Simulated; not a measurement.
**Ag16H4C: geometry relaxation (part 1 of 3)**

System: Ag16H4C (slab, 21 atoms in the cell).
Method: DFT PBE+D3(BJ), scalar-relativistic, plane waves, PAW, no spin polarisation.

The structure derives from an entry of the Crystallography Open Database. The input holds or restrains some coordinates. Forces given for the steps count only the free coordinates. It belongs to a series of runs on one base structure; here: 1 CH4 a cell, inverted, over a bridge Ag-Ag site. Figures and captions count atoms from 1; the log counts them from 0 in places.

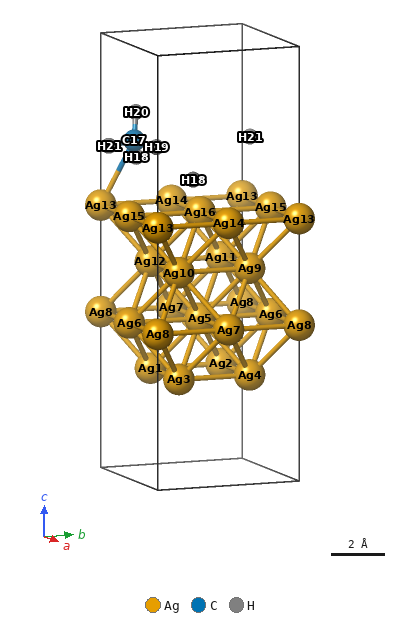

**Figure 1.** The input geometry (ball-and-stick view of the cell of the calculation, with the vacuum cut short, seen slightly off an axis; atoms are numbered from 1 in the order of the input). An atom can appear more than once, as a periodic image.

### The input
```yaml
crystal:
  lattice:
    - [5.7606628207, 0.0, 0.0]
    - [0.0, 5.7606628207, 0.0]
    - [0.0, 0.0, 25.885205617]
  atoms:
    - { symbol: Ag, position: [0.25, 0.25, 0.3090568458] }
    - { symbol: Ag, position: [0.25, 0.75, 0.3090568458] }
    - { symbol: Ag, position: [0.75, 0.25, 0.3090568458] }
    - { symbol: Ag, position: [0.75, 0.75, 0.3090568458] }
    - { symbol: Ag, position: [0.5, 0.5, 0.3877389278] }
    - { symbol: Ag, position: [0.5, 0.0, 0.3877389278] }
    - { symbol: Ag, position: [0.0, 0.5, 0.3877389278] }
    - { symbol: Ag, position: [0.0, 0.0, 0.3877389278] }
    - { symbol: Ag, position: [0.75, 0.75, 0.4670884042] }
    - { symbol: Ag, position: [0.75, 0.25, 0.4670884042] }
    - { symbol: Ag, position: [0.25, 0.75, 0.4670884042] }
    - { symbol: Ag, position: [0.25, 0.25, 0.4670884042] }
    - { symbol: Ag, position: [0.0, 0.0, 0.5454579192] }
    - { symbol: Ag, position: [0.0, 0.5, 0.5454579192] }
    - { symbol: Ag, position: [0.5, 0.0, 0.5454579192] }
    - { symbol: Ag, position: [0.5, 0.5, 0.5454579192] }
    - { symbol: C, position: [0.1248492515, 0.1859445046, 0.6428069624] }
    - { symbol: H, position: [0.0, 0.25, 0.6134504253] }
    - { symbol: H, position: [0.2944524643, 0.2739280671, 0.6374448261] }
    - { symbol: H, position: [0.0572065446, 0.2240673844, 0.6820262761] }
    - { symbol: H, position: [0.1477011283, -0.0042052922, 0.6382985957] }
basis:
  ecutwfc: 420
kpoints:
  mp_grid: { grid: [3, 3, 1] }
hamiltonian:
  xc: pbe
  dispersion: d3bj
scf:
  occupations: { method: gaussian, width: 0.1 }
output:
  forces: true
  eigenvalues: true
  write_density: true
  write_potential: true
  elf: true
  volumetric_format: npy
relax:
  adjacent_minimum: "off"
  f_tol: 0.04
  max_steps: 100
  constraints: [{ sites: [0, 1, 2, 3, 4, 5, 6, 7] }]
efield:
  axis: 3
  dipole_correction: true
  ramp_width: 0.04
```

Machine: 4 threads of Intel Xeon (Granite Rapids), 32 GiB of memory available, shared host.

Launched with:
```bash
dft run input.yaml --threads 4 --pin off --max-ram 10240MiB --backend cpu --events-out ev --progress --plain --runs-dir out
```

### What the program printed
```
Engine: dft, x86_64-unknown-linux-gnu
Pseudopotentials: kind: paw
Pseudopotential: Ag, paw, valence charge 19, recommended cutoff 420 eV (normal), Ag.paw
Pseudopotential: C, paw, valence charge 4, recommended cutoff 420 eV (normal), C.paw
Pseudopotential: H, paw, valence charge 1, recommended cutoff 420 eV (normal), H.paw
Functional definition: PBE
  parameter kappa = 0.804
  parameter beta = 0.06672455060314922
  exchange = pbe_x(kappa = kappa, mu = beta*pi^2/3)
  correlation = pbe_c(beta = beta)
Crystal: 21 atoms, lattice volume = 859.007 Å³
Basis set: ecut = 420 eV, 16875 PW (Γ), exchange–correlation on 80×80×360 points (8 copies of the dense FFT grid, shifted against one another)
Bands: 188, of which v1, the nominal top of the filled ones, is band 156 counted from 1 (155 counted from 0)
Symmetry: 1 space group operations
Space group: P1 (ITA 1), of the structure as read, at distance tolerance 9.5e-5 Å
k-points: 5 of 9 (time reversal used)
Non-local potential: Ag, projectors of the file, l = 0: 3, l = 1: 2, l = 2: 2, l = 3: 1
Non-local potential: C, projectors of the file, l = 0: 2, l = 1: 2, l = 2: 1
Non-local potential: H, projectors of the file, l = 0: 2, l = 1: 1
PAW form: soft (Blöchl's): semilocal exchange-correlation on the pseudo side does not see the compensation charge
PAW one-centre angular grid: Ag, 590 points (default); XC on 64 Gauss nodes
PAW one-centre angular grid: C, 110 points (default); XC on 64 Gauss nodes
PAW one-centre angular grid: H, 110 points (default); XC on 64 Gauss nodes
Initial density: superposition of atomic densities (neutral atoms: chi_scale 0, normalization atom), corrected by the library's trained network
Initial wavefunctions: pseudopotential atomic-orbital guess
Functional: x = pbe(κ = 0.804, μ = 0.2195149727645171), c = pbe(β = 0.06672455060314922)
SCF iter   1: F=—  HF=-121767.287839 eV  |F-HF|=—  |Δ(HF+E_count)|=         —  Δρ=1.80e-3  dr2=6.73e-1  ethr=1.77e-3  p=0.149 e·Å  D=3.13e-2 V/Å  ΔV_dip=-0.81 eV  dr2_dipole=2.44e-1  V_vac-E_F(+/−)=3.33/4.14 eV  ⟨swp⟩=6.6  Hψ=3745  notcnv=0  defer=56
efield: sawtooth ramp at fractional position 0.9755 (placed from the atoms, in the widest stretch of the axis that holds none; the zero of the levels goes with the place), width 0.0400; the density the first Hamiltonian is built on has a dipole p = 0.149 e·Å; the dipole correction subtracts the counter field D = 3.13e-2 V/Å, which shifts the + side's vacuum level by -0.81 eV against the − side's; the planar-averaged density in the ramp window peaks in size at 5.3e-6 e/Å³
preconditioner: auto → LDOS  [metal: Δε(μ)=0.015 eV  Ē_g=8.804 eV  σ=0.100 eV  W_gap=0.08  n_scr=174 (ndim 8)  ℏωp=17.2 eV  f_vac=0.605  D(μ)=15.71/eV (n_scr^D=86)  β→1.0]
SCF iter   2: F=—  HF=-121767.278407 eV  |F-HF|=—  |Δ(HF+E_count)|=   9.43e-3  Δρ=1.50e-3  dr2=8.14e-2  ethr=2.16e-4  p=0.140 e·Å  D=2.95e-2 V/Å  ΔV_dip=-0.76 eV  dr2_dipole=1.64e-2  V_vac-E_F(+/−)=3.33/4.09 eV  ⟨swp⟩=1.6  Hψ=1095  notcnv=0  defer=107
SCF iter   3: F=—  HF=-121767.277983 eV  |F-HF|=—  |Δ(HF+E_count)|=   4.23e-4  Δρ=1.08e-3  dr2=5.19e-2  ethr=2.61e-5  p=0.136 e·Å  D=2.86e-2 V/Å  ΔV_dip=-0.74 eV  dr2_dipole=1.46e-2  V_vac-E_F(+/−)=3.36/4.10 eV  ⟨swp⟩=2.0  Hψ=1291  notcnv=0  defer=107
SCF iter   4: F=—  HF=-121767.274638 eV  |F-HF|=—  |Δ(HF+E_count)|=   3.35e-3  Δρ=4.65e-4  dr2=3.80e-3  ethr=1.66e-5  p=0.131 e·Å  D=2.77e-2 V/Å  ΔV_dip=-0.72 eV  dr2_dipole=1.34e-4  V_vac-E_F(+/−)=3.38/4.09 eV  ⟨swp⟩=2.0  Hψ=1277  notcnv=0  defer=107
SCF iter   5: F=—  HF=-121767.273903 eV  |F-HF|=—  |Δ(HF+E_count)|=   7.35e-4  Δρ=1.79e-4  dr2=5.96e-4  ethr=1.22e-6  p=0.133 e·Å  D=2.79e-2 V/Å  ΔV_dip=-0.72 eV  dr2_dipole=8.76e-6  V_vac-E_F(+/−)=3.38/4.10 eV  ⟨swp⟩=2.0  Hψ=1476  notcnv=0  defer=105
SCF iter   6: F=—  HF=-121767.273910 eV  |F-HF|=—  |Δ(HF+E_count)|=   7.26e-6  Δρ=7.19e-5  dr2=1.07e-4  ethr=1.91e-7  p=0.132 e·Å  D=2.79e-2 V/Å  ΔV_dip=-0.72 eV  dr2_dipole=7.73e-7  V_vac-E_F(+/−)=3.38/4.10 eV  ⟨swp⟩=2.0  Hψ=1327  notcnv=0  defer=105
SCF iter   7: F=-121767.273892 eV  HF=-121767.273911 eV  |F-HF|=1.97e-5  |Δ(HF+E_count)|=   1.42e-6  Δρ=3.49e-5  dr2=2.87e-5  ethr=1.28e-8  p=0.133 e·Å  D=2.80e-2 V/Å  ΔV_dip=-0.73 eV  dr2_dipole=1.55e-6  V_vac-E_F(+/−)=3.38/4.10 eV  ⟨swp⟩=24.0  Hψ=9709  notcnv=0
SCF 1 converged in 7 iterations: F = -121767.273892 eV  dr2 = 2.87e-5
  greatest PAW one-centre occupation: 1.000 electrons in one spin orbital (limit 2), on the Ag atom at site 11 (counted from 0), in its partial waves of l = 0
relax step   1: F+E_penalty+E_count = -121767.27389173 eV  Δ(F+E_penalty+E_count) = +0.000e0 eV  max|allowed force component| = 7.521e-1 eV/Å  Δτ_max = 0.0000 Å  (7 SCF iters, dr2 threshold 4.00e-5 eV, accepted)
Initial density: handed on by an earlier stage of this run
Initial wavefunctions: those handed on with the density
iter 1 solved again at ethr=1.35e-4 eV; its pass at ethr=3.10e-3 eV (dr2=4.20e-1 eV) is discarded
SCF iter   1: F=—  HF=-121767.508108 eV  |F-HF|=—  |Δ(HF+E_count)|=         —  Δρ=9.23e-3  dr2=4.26e-1  ethr=1.35e-4  p=0.133 e·Å  D=2.80e-2 V/Å  ΔV_dip=-0.73 eV  dr2_dipole=1.37e-2  V_vac-E_F(+/−)=3.38/4.11 eV  ⟨swp⟩=2.0  Hψ=3319  notcnv=0  defer=114
efield: sawtooth ramp at fractional position 0.9755 (handed on by an earlier solve), width 0.0400; the density the first Hamiltonian is built on has a dipole p = 0.133 e·Å; the dipole correction subtracts the counter field D = 2.80e-2 V/Å, which shifts the + side's vacuum level by -0.73 eV against the − side's; the planar-averaged density in the ramp window peaks in size at 5.0e-7 e/Å³
preconditioner: auto → LDOS  [metal: Δε(μ)=0.020 eV  Ē_g=8.837 eV  σ=0.100 eV  W_gap=0.11  n_scr=174 (ndim 8)  ℏωp=17.2 eV  f_vac=0.604  D(μ)=19.06/eV (n_scr^D=112)  β→1.0]
SCF iter   2: F=—  HF=-121767.444349 eV  |F-HF|=—  |Δ(HF+E_count)|=   6.38e-2  Δρ=2.81e-3  dr2=9.75e-2  ethr=1.35e-4  p=0.052 e·Å  D=1.09e-2 V/Å  ΔV_dip=-0.28 eV  dr2_dipole=4.98e-3  V_vac-E_F(+/−)=3.83/4.11 eV  ⟨swp⟩=3.0  Hψ=1559  notcnv=0  defer=114
SCF iter   3: F=—  HF=-121767.408782 eV  |F-HF|=—  |Δ(HF+E_count)|=   3.56e-2  Δρ=6.02e-4  dr2=3.59e-3  ethr=3.12e-5  p=0.098 e·Å  D=2.07e-2 V/Å  ΔV_dip=-0.54 eV  dr2_dipole=1.29e-4  V_vac-E_F(+/−)=3.58/4.12 eV  ⟨swp⟩=3.0  Hψ=1586  notcnv=0  defer=121
SCF iter   4: F=—  HF=-121767.407866 eV  |F-HF|=—  |Δ(HF+E_count)|=   9.16e-4  Δρ=3.07e-4  dr2=1.54e-3  ethr=1.15e-6  p=0.096 e·Å  D=2.03e-2 V/Å  ΔV_dip=-0.53 eV  dr2_dipole=1.87e-5  V_vac-E_F(+/−)=3.59/4.12 eV  ⟨swp⟩=3.0  Hψ=1607  notcnv=0  defer=121
SCF iter   5: F=—  HF=-121767.407700 eV  |F-HF|=—  |Δ(HF+E_count)|=   1.66e-4  Δρ=1.03e-4  dr2=4.53e-4  ethr=4.93e-7  p=0.096 e·Å  D=2.02e-2 V/Å  ΔV_dip=-0.52 eV  dr2_dipole=3.41e-6  V_vac-E_F(+/−)=3.60/4.12 eV  ⟨swp⟩=2.0  Hψ=1272  notcnv=0  defer=121
SCF iter   6: F=—  HF=-121767.407683 eV  |F-HF|=—  |Δ(HF+E_count)|=   1.70e-5  Δρ=8.10e-5  dr2=1.39e-4  ethr=1.45e-7  p=0.095 e·Å  D=2.00e-2 V/Å  ΔV_dip=-0.52 eV  dr2_dipole=1.28e-6  V_vac-E_F(+/−)=3.60/4.12 eV  ⟨swp⟩=2.0  Hψ=1284  notcnv=0  defer=121
SCF iter   7: F=-121767.407659 eV  HF=-121767.407665 eV  |F-HF|=6.33e-6  |Δ(HF+E_count)|=   1.74e-5  Δρ=2.17e-5  dr2=1.11e-5  ethr=1.13e-8  p=0.096 e·Å  D=2.01e-2 V/Å  ΔV_dip=-0.52 eV  dr2_dipole=1.57e-7  V_vac-E_F(+/−)=3.60/4.12 eV  ⟨swp⟩=21.0  Hψ=9046  notcnv=0
SCF 2 converged in 7 iterations: F = -121767.407659 eV  dr2 = 1.11e-5
relax step   2: F+E_penalty+E_count = -121767.40765904 eV  Δ(F+E_penalty+E_count) = -1.338e-1 eV  max|allowed force component| = 2.109e-1 eV/Å  Δτ_max = 0.1946 Å  (7 SCF iters, dr2 threshold 3.54e-5 eV, accepted)
[... from here on the SCF iterations and repeated set-up lines of each step are left out, up to the last step ...]
SCF 3 converged in 8 iterations: F = -121767.468014 eV  dr2 = 2.34e-6
relax step   3: F+E_penalty+E_count = -121767.46801443 eV  Δ(F+E_penalty+E_count) = -6.036e-2 eV  max|allowed force component| = 1.280e-1 eV/Å  Δτ_max = 0.1946 Å  (8 SCF iters, dr2 threshold 2.78e-6 eV, accepted)
SCF 4 converged in 10 iterations: F = -121767.502241 eV  dr2 = 9.18e-8
relax step   4: F+E_penalty+E_count = -121767.50224057 eV  Δ(F+E_penalty+E_count) = -3.423e-2 eV  max|allowed force component| = 5.366e-2 eV/Å  Δτ_max = 0.2000 Å  (10 SCF iters, accepted)
SCF 5 converged in 10 iterations: F = -121767.517772 eV  dr2 = 7.85e-8
relax step   5: F+E_penalty+E_count = -121767.51777173 eV  Δ(F+E_penalty+E_count) = -1.553e-2 eV  max|allowed force component| = 8.375e-2 eV/Å  Δτ_max = 0.1942 Å  (10 SCF iters, accepted)
SCF 6 converged in 10 iterations: F = -121767.522965 eV  dr2 = 3.22e-8
relax step   6: F+E_penalty+E_count = -121767.52296547 eV  Δ(F+E_penalty+E_count) = -5.194e-3 eV  max|allowed force component| = 9.502e-2 eV/Å  Δτ_max = 0.1819 Å  (10 SCF iters, accepted)
SCF 7 converged in 6 iterations: F = -121767.523915 eV  dr2 = 1.01e-6
relax step   7: F+E_penalty+E_count = -121767.52391538 eV  Δ(F+E_penalty+E_count) = -9.499e-4 eV  max|allowed force component| = 1.855e-2 eV/Å  Δτ_max = 0.0669 Å  (6 SCF iters, dr2 threshold 9.03e-6 eV, accepted)
SCF 8 converged in 4 iterations: F = -121767.523916 eV  dr2 = 2.01e-8
relax step   8: F+E_penalty+E_count = -121767.52391628 eV  Δ(F+E_penalty+E_count) = -9.042e-7 eV  max|allowed force component| = 1.850e-2 eV/Å  Δτ_max = 0.0000 Å  (4 SCF iters, accepted)
SCF 9 converged in 7 iterations: F = -121767.524190 eV  dr2 = 6.77e-8
relax step   9: F+E_penalty+E_count = -121767.52419027 eV  Δ(F+E_penalty+E_count) = -2.740e-4 eV  max|allowed force component| = 1.535e-2 eV/Å  Δτ_max = 0.0426 Å  (7 SCF iters, accepted)
SCF 10 converged in 7 iterations: F = -121767.524368 eV  dr2 = 8.40e-8
relax step  10: F+E_penalty+E_count = -121767.52436782 eV  Δ(F+E_penalty+E_count) = -1.776e-4 eV  max|allowed force component| = 5.306e-2 eV/Å  Δτ_max = 0.0751 Å  (7 SCF iters, accepted)
SCF 11 converged in 5 iterations: F = -121767.524504 eV  dr2 = 2.99e-7
relax step  11: F+E_penalty+E_count = -121767.52450368 eV  Δ(F+E_penalty+E_count) = -1.359e-4 eV  max|allowed force component| = 2.040e-2 eV/Å  Δτ_max = 0.0126 Å  (5 SCF iters, dr2 threshold 1.94e-6 eV, accepted)
iter 1 solved again at ethr=1.01e-10 eV; its pass at ethr=3.10e-3 eV (dr2=3.16e-7 eV) is discarded
SCF iter   1: F=—  HF=-121767.524358 eV  |F-HF|=—  |Δ(HF+E_count)|=         —  Δρ=2.99e-6  dr2=3.17e-7  ethr=1.01e-10  p=0.044 e·Å  D=9.29e-3 V/Å  ΔV_dip=-0.24 eV  dr2_dipole=2.65e-10  V_vac-E_F(+/−)=3.85/4.09 eV  ⟨swp⟩=1.0  Hψ=2210  notcnv=0
efield: sawtooth ramp at fractional position 0.9755 (handed on by an earlier solve), width 0.0400; the density the first Hamiltonian is built on has a dipole p = 0.044 e·Å; the dipole correction subtracts the counter field D = 9.29e-3 V/Å, which shifts the + side's vacuum level by -0.24 eV against the − side's; the planar-averaged density in the ramp window peaks in size at 1.4e-6 e/Å³
preconditioner: auto → LDOS  [metal: Δε(μ)=0.024 eV  Ē_g=8.909 eV  σ=0.100 eV  W_gap=0.14  n_scr=174 (ndim 8)  ℏωp=17.2 eV  f_vac=0.598  D(μ)=19.06/eV (n_scr^D=112)  β→1.0]
SCF iter   2: F=—  HF=-121767.524504 eV  |F-HF|=—  |Δ(HF+E_count)|=   1.46e-4  Δρ=1.78e-6  dr2=1.02e-7  ethr=1.01e-10  p=0.044 e·Å  D=9.28e-3 V/Å  ΔV_dip=-0.24 eV  dr2_dipole=2.47e-10  V_vac-E_F(+/−)=3.85/4.09 eV  ⟨swp⟩=2.0  Hψ=1284  notcnv=0
SCF iter   3: F=-121767.524504 eV  HF=-121767.524504 eV  |F-HF|=4.14e-8  |Δ(HF+E_count)|=   3.72e-8  Δρ=2.30e-6  dr2=6.75e-8  ethr=3.21e-11  p=0.044 e·Å  D=9.29e-3 V/Å  ΔV_dip=-0.24 eV  dr2_dipole=1.19e-10  V_vac-E_F(+/−)=3.85/4.09 eV  ⟨swp⟩=12.4  Hψ=6072  notcnv=0
SCF 12 converged in 3 iterations: F = -121767.524504 eV  dr2 = 6.75e-8
relax step  12: F+E_penalty+E_count = -121767.52450386 eV  Δ(F+E_penalty+E_count) = -1.819e-7 eV  max|allowed force component| = 2.029e-2 eV/Å  Δτ_max = 0.0000 Å  (3 SCF iters, accepted)
```

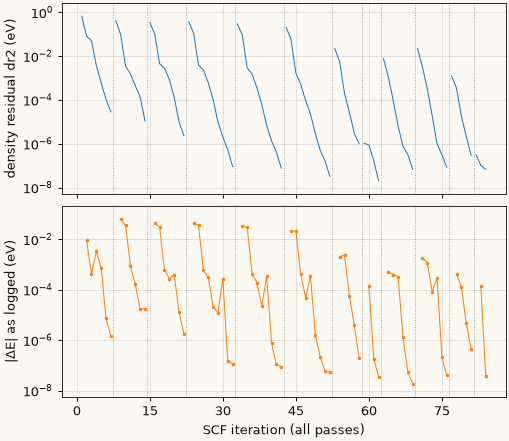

**Figure 2.** Convergence of the self-consistent field: density residual dr2 and size of the energy change against the SCF iteration. The dotted lines part the SCF passes of the relaxation: geometry steps, rejected trials and re-solves on a re-selected basis. The 12 passes take 3 to 10 iterations each, 84 in all.

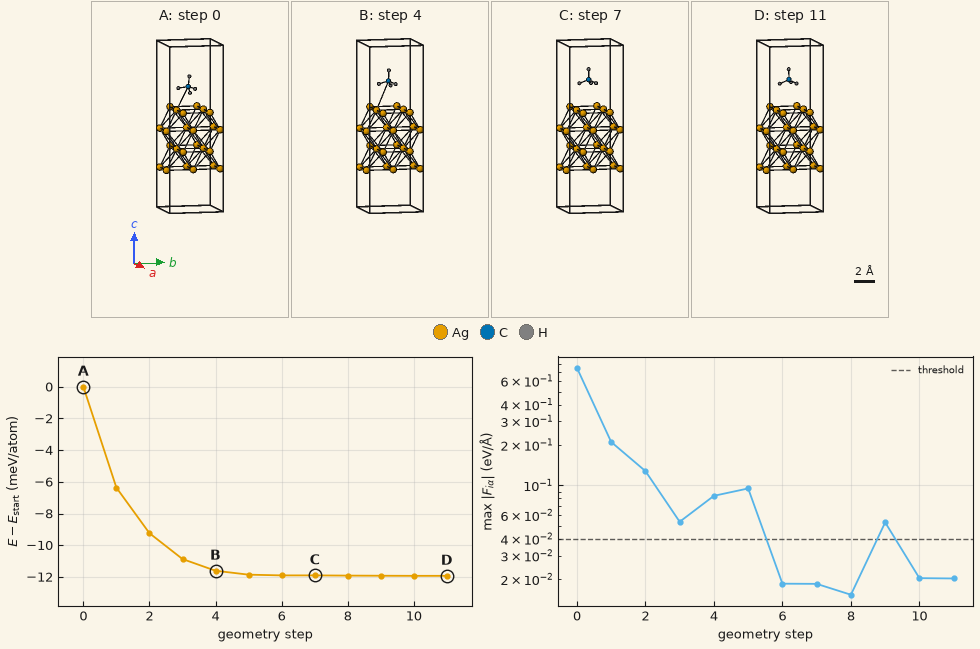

**Figure 3.** Frames of the restrained relaxation (ball-and-stick view of the cell of the calculation, with the vacuum cut short (origin shifted), seen slightly off an axis) above the curves, on which the letters mark them (the first geometry is step 0 here and step 1 in the log).

Timing: the PBE+D3(BJ) relaxation behind this (21 atoms in its input) took 3 min (wall time) on 4 threads of Intel Xeon 6975P-C (Granite Rapids). The machine was shared, and the program was a development build.
